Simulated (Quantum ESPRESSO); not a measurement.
**NdSb: which magnetic order is lowest**

A self-consistent run ends on one state, which hangs on the start. Several orders of NdSb are started in Quantum ESPRESSO and their energies compared.

Method: PBE with U = 4.8 eV on Nd f (atomic projectors); plane waves with SSSP 1.3 efficiency PBE potentials, no spin-orbit coupling, in Quantum ESPRESSO 7.5.

## 1. The starting structure

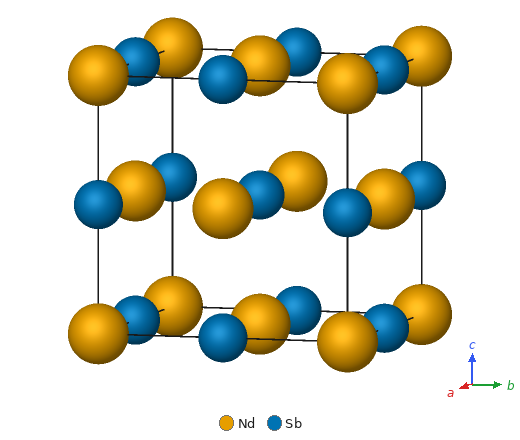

The cell as given, slightly off an axis (neodymium orange, antimony blue). This picture shows the conventional cell, with its axes. Some periodic images of atoms are drawn too.

The cell comes from the Crystallography Open Database.

## 2. Run 1 (ferro +)

The signs are those of the starting moments on the seeded atoms, the atoms that are given a moment.

Contents of pw.in:

```
&CONTROL
  calculation = 'scf'
  prefix = 'pwscf'
  outdir = './tmp'
  pseudo_dir = './pseudo'
  disk_io = 'nowf'
  tprnfor = .true.
  tstress = .true.
/
&SYSTEM
  ibrav = 0
  celldm(1) = 8
  nat = 2
  ntyp = 2
  ecutwfc = 50
  ecutrho = 400
  nbnd = 23
  occupations = 'smearing'
  smearing = 'fd'
  degauss = 0.00367493
  nspin = 2
  starting_magnetization(1) = 0.2143
  starting_magnetization(2) = 0
/
&ELECTRONS
  conv_thr = 4d-09
  electron_maxstep = 150
  mixing_beta = 0.3
/
ATOMIC_SPECIES
Nd    144.2420 Nd.paw.z_14.atompaw.wentzcovitch.v1.2.upf
Sb    121.7600 sb_pbe_v1.4.uspp.F.UPF
CELL_PARAMETERS alat
   0.0000000000000    0.7485677611174    0.7485677611174
   0.7485677611174    0.0000000000000    0.7485677611174
   0.7485677611174    0.7485677611174    0.0000000000000
ATOMIC_POSITIONS crystal
Nd      0.0000000000    0.0000000000    0.0000000000
Sb      0.5000000000    0.5000000000    0.5000000000
K_POINTS automatic
8 8 8 0 0 0
HUBBARD {atomic}
U Nd-4f 4.8000
```

The run is started by

```console
$ OMP_NUM_THREADS=1 mpirun -n 4 pw.x -nk 4 -in pw.in > pw.out
```

Log:

```text
Program PWSCF v.7.5 starts

     file Nd.paw.z_14.atompaw.wentzcovitch.v1.2.upf: wavefunction(s)  6S 0P 5D 0D 0F renormalized
     Message from routine setup:
     using ibrav=0 with symmetry is DISCOURAGED, use correct ibrav instead

     K-points division:     npool     =       4
     Subspace diagonalization in iterative solution of the eigenvalue problem:

     G-vector sticks info
     --------------------
     sticks:   dense  smooth     PW     G-vecs:    dense   smooth      PW
     Sum        1969     979    301                58071    20395    3383

     Using Slab Decomposition

     bravais-lattice index     =            0
     lattice parameter (alat)  =       8.0000  a.u.
     unit-cell volume          =     429.5298 (a.u.)^3
     number of atoms/cell      =            2
     number of atomic types    =            2
     number of electrons       =        29.00
     number of Kohn-Sham states=           23
     kinetic-energy cutoff     =      50.0000  Ry
     charge density cutoff     =     400.0000  Ry
     scf convergence threshold =      4.0E-09
     mixing beta               =       0.3000
     number of iterations used =            8  plain     mixing
     Exchange-correlation=  SLA  PW   PBX  PBC
                           (   1   4   3   4   0   0   0)
     Hubbard projectors: atomic
     Hubbard parameters of DFT+U (Dudarev formulation) in eV:
     U(Nd-4f) =  4.8000

     Internal variables: lda_plus_u =T, lda_plus_u_kind = 0

     Internal variables: orbital_resolved =F, hub_pot_fix =F, apply_U = F

     celldm(1)=   8.000000  celldm(2)=   0.000000  celldm(3)=   0.000000
     celldm(4)=   0.000000  celldm(5)=   0.000000  celldm(6)=   0.000000

     crystal axes: (cart. coord. in units of alat)
               a(1) = (   0.000000   0.748568   0.748568 )
               a(2) = (   0.748568   0.000000   0.748568 )
               a(3) = (   0.748568   0.748568   0.000000 )

     reciprocal axes: (cart. coord. in units 2 pi/alat)
               b(1) = ( -0.667942  0.667942  0.667942 )
               b(2) = (  0.667942 -0.667942  0.667942 )
               b(3) = (  0.667942  0.667942 -0.667942 )

     PseudoPot. # 1 for Nd read from file:
     Nd.paw.z_14.atompaw.wentzcovitch.v1.2.upf
     Pseudo is Projector augmented-wave + core cor, Zval = 14.0
     Generated using ATOMPAW code
     Shape of augmentation charge: BESSEL
     Using radial grid of 1105 points,  8 beta functions with:
                l(1) =   0
                l(2) =   0
                l(3) =   1
                l(4) =   1
                l(5) =   2
                l(6) =   2
                l(7) =   3
                l(8) =   3
     Q(r) pseudized with 0 coefficients

     PseudoPot. # 2 for Sb read from file:
     sb_pbe_v1.4.uspp.F.UPF
     Pseudo is Ultrasoft + core correction, Zval = 15.0
     Generated by new atomic code, or converted to UPF format
     Using radial grid of  891 points,  6 beta functions with:
                l(1) =   0
                l(2) =   0
                l(3) =   1
                l(4) =   1
                l(5) =   2
                l(6) =   2
     Q(r) pseudized with  8 coefficients,  rinner =    1.350   1.350   1.350
                                                       1.350   1.350

     atomic species   valence    mass     pseudopotential
     Nd               14.00   144.24200     Nd( 1.00)
     Sb               15.00   121.76000     Sb( 1.00)

     Starting magnetic structure
     atomic species   magnetization
     Nd              0.214
     Sb              0.000

     48 Sym. Ops., with inversion, found

   Cartesian axes

     site n.     atom                  positions (alat units)
         1        Nd     tau(   1) = (   0.0000000   0.0000000   0.0000000  )
         2        Sb     tau(   2) = (   0.7485678   0.7485678   0.7485678  )

     number of k points=    29  Fermi-Dirac smearing, width (Ry)=  0.0037
                       cart. coord. in units 2pi/alat
        k(    1) = (   0.0000000   0.0000000   0.0000000), wk =   0.0019531
        k(    2) = (   0.0834928   0.0834928  -0.0834928), wk =   0.0156250
        k(    3) = (   0.1669856   0.1669856  -0.1669856), wk =   0.0156250
        k(    4) = (   0.2504783   0.2504783  -0.2504783), wk =   0.0156250
        k(    5) = (  -0.3339711  -0.3339711   0.3339711), wk =   0.0078125
        [... 24 further k-points ...]

     Dense  grid:    58071 G-vectors     FFT dimensions: (  54,  54,  54)

     Smooth grid:    20395 G-vectors     FFT dimensions: (  40,  40,  40)

     Check: negative core charge=   -0.000001
     Generating pointlists ...
     new r_m :   0.3088 (alat units)  2.4703 (a.u.) for type    1
     new r_m :   0.3088 (alat units)  2.4703 (a.u.) for type    2

     Initial potential from superposition of free atoms

     starting charge      27.9938, renormalised to      29.0000

     STARTING HUBBARD OCCUPATIONS:

     =================== HUBBARD OCCUPATIONS ===================
     ------------------------ ATOM    1 ------------------------
     Tr[ns(  1)] (up, down, total) =   3.00000  0.00000  3.00000
     Atomic magnetic moment for atom   1 =   3.00000
     [... lines left out ...]
     Number of occupied Hubbard levels =    3.0000

     Atomic wfc used for Hubbard projectors are NOT orthogonalized

     Starting wfcs are   41 randomized atomic wfcs
     Checking if some PAW data can be deallocated...

     Self-consistent Calculation

     iteration #  1     ecut=    50.00 Ry     beta= 0.30
     Davidson diagonalization with overlap
     ethr =  1.00E-02,  avg # of iterations =  2.1

     =================== HUBBARD OCCUPATIONS ===================
     ------------------------ ATOM    1 ------------------------
     Tr[ns(  1)] (up, down, total) =   1.88237  0.04368  1.92605
     Atomic magnetic moment for atom   1 =   1.83869
     [... lines left out ...]
     Number of occupied Hubbard levels =    1.9260

     total energy              =    -721.57487930 Ry
     estimated scf accuracy    <       1.57417813 Ry

     total magnetization       =     2.25 Bohr mag/cell
     absolute magnetization    =     2.40 Bohr mag/cell

     iteration #  2     ecut=    50.00 Ry     beta= 0.30
     Davidson diagonalization with overlap
     ethr =  5.43E-03,  avg # of iterations =  2.7

     total energy              =    -721.37641308 Ry
     estimated scf accuracy    <      11.74876539 Ry

     total magnetization       =     7.10 Bohr mag/cell
     absolute magnetization    =     7.10 Bohr mag/cell

     iteration #  3     ecut=    50.00 Ry     beta= 0.30
     Davidson diagonalization with overlap
     ethr =  5.43E-03,  avg # of iterations =  1.6

     total energy              =    -722.14473628 Ry
     estimated scf accuracy    <       0.20928945 Ry

     total magnetization       =     2.97 Bohr mag/cell
     absolute magnetization    =     3.14 Bohr mag/cell

     [... further iterations left out ...]

     iteration # 30     ecut=    50.00 Ry     beta= 0.30
     Davidson diagonalization with overlap
     ethr =  2.83E-09,  avg # of iterations =  3.6

     total energy              =    -722.42178619 Ry
     estimated scf accuracy    <       0.00000030 Ry

     total magnetization       =     3.03 Bohr mag/cell
     absolute magnetization    =     3.19 Bohr mag/cell

     iteration # 31     ecut=    50.00 Ry     beta= 0.30
     Davidson diagonalization with overlap
     ethr =  1.02E-09,  avg # of iterations =  2.4

     total energy              =    -722.42178646 Ry
     estimated scf accuracy    <       0.00000029 Ry

     total magnetization       =     3.03 Bohr mag/cell
     absolute magnetization    =     3.19 Bohr mag/cell

     iteration # 32     ecut=    50.00 Ry     beta= 0.30
     Davidson diagonalization with overlap
     ethr =  9.97E-10,  avg # of iterations =  1.0

     total energy              =    -722.42178646 Ry
     estimated scf accuracy    <       0.00000007 Ry

     total magnetization       =     3.03 Bohr mag/cell
     absolute magnetization    =     3.19 Bohr mag/cell

     iteration # 33     ecut=    50.00 Ry     beta= 0.30
     Davidson diagonalization with overlap
     ethr =  2.40E-10,  avg # of iterations =  2.1

     Magnetic moment per site  (integrated on atomic sphere of radius R)
     atom   1 (R=0.309)  charge= 11.5751  magn=  3.0538
     atom   2 (R=0.309)  charge= 13.5275  magn= -0.0655

     End of self-consistent calculation

     =================== HUBBARD OCCUPATIONS ===================
     ------------------------ ATOM    1 ------------------------
     Tr[ns(  1)] (up, down, total) =   3.07240  0.04098  3.11337
     Atomic magnetic moment for atom   1 =   3.03142
     [... lines left out ...]
     Number of occupied Hubbard levels =    3.1134

     [... lines left out ...]
     the Fermi energy is    10.6371 ev

!    total energy              =    -722.42178647 Ry
     estimated scf accuracy    <          7.1E-10 Ry
     smearing contrib. (-TS)   =      -0.00090107 Ry
     internal energy E=F+TS    =    -722.42088540 Ry

     The total energy is F=E-TS. E is the sum of the following terms:
     one-electron contribution =    -109.74345137 Ry
     hartree contribution      =      74.55916942 Ry
     xc contribution           =     -58.20781000 Ry
     ewald contribution        =    -199.37362962 Ry
     Hubbard energy            =       0.02033692 Ry
     one-center paw contrib.   =    -429.67550074 Ry

     total magnetization       =     3.03 Bohr mag/cell
     absolute magnetization    =     3.19 Bohr mag/cell

     convergence has been achieved in  33 iterations

     Forces acting on atoms (cartesian axes, Ry/au):

     atom    1 type  1   force =    -0.00000000    0.00000000   -0.00000000
     atom    2 type  2   force =     0.00000000    0.00000000   -0.00000000

     Total force =     0.000000     Total SCF correction =     0.000000

     Computing stress (Cartesian axis) and pressure

          total   stress  (Ry/bohr**3)                   (kbar)     P=       18.23
   0.00012395   0.00000000   0.00000000           18.23        0.00        0.00
  -0.00000000   0.00012395  -0.00000000           -0.00       18.23       -0.00
   0.00000000  -0.00000000   0.00012395            0.00       -0.00       18.23

=------------------------------------------------------------------------------=
   JOB DONE.
=------------------------------------------------------------------------------=
```

Wall time 1.9 min (4 MPI ranks of Arm Neoverse V1, shared host); peak memory 0.91 GiB; 7.7 min of CPU time.

Spin moment in the atom's sphere by atom:

```
atom  spin moment in the atom's sphere (μB)
 Nd1                                   3.05
 Sb2                                  -0.07
```

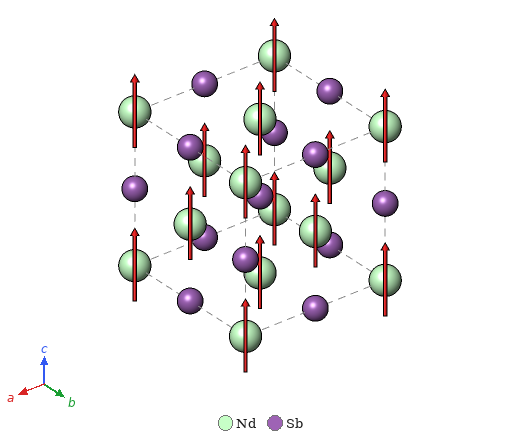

Spin moment in the atom's sphere as arrows, the longest 3.05 μB. Up and down stand for the sign. Arrows give size and sign along the axis of quantisation, drawn up and down the page. Some periodic images of atoms are drawn too.

Numbers from this step:

```yaml
smearing_term_ts: 0.01226 eV
pressure: 1.823 GPa
magnetization: 3.032 μB
absolute_magnetization: 3.19 μB
final_state: ferromagnetic
```

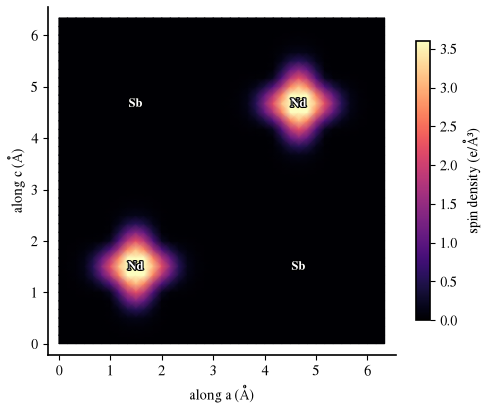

Spin density in the ac plane of the conventional cell at fractional y = 0.000, with atoms of Nd and Sb within 0.2 Å of it. The map starts off the cell's origin, so that atoms lie inside it.

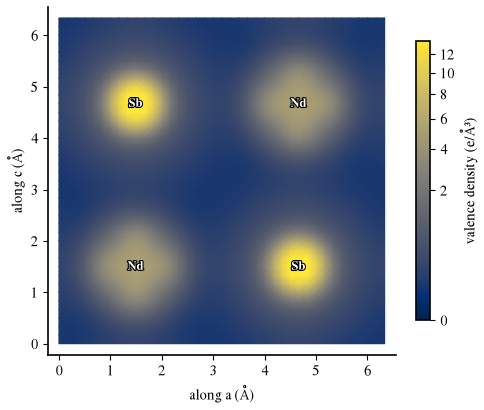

Valence density in the ac plane of the conventional cell at fractional y = 0.000, with atoms of Nd and Sb within 0.2 Å of it. It is the smooth field of the valence electrons, not physical close to the nuclei. The map starts off the cell's origin, so that atoms lie inside it. The colour scale is stretched toward low values.

(Continued in part 2 of 2.)

[Logs and program files are shortened in this print: banners, set-up blocks, solver, clock and traceback lines can be left out without a mark of their own.]

[Logs are printed without paths, hosts, clocks, repeated set-up lines and the standing remarks that a program may print on its own settings, such as how far it seeks lower states.]

[Hosts, paths, dates, database ids (printed as entryN), source tags and the programs' standing remarks are cut or masked in the printed files.]

[Where a cell is said to come from a database of computed structures, the database is the Materials Project.]
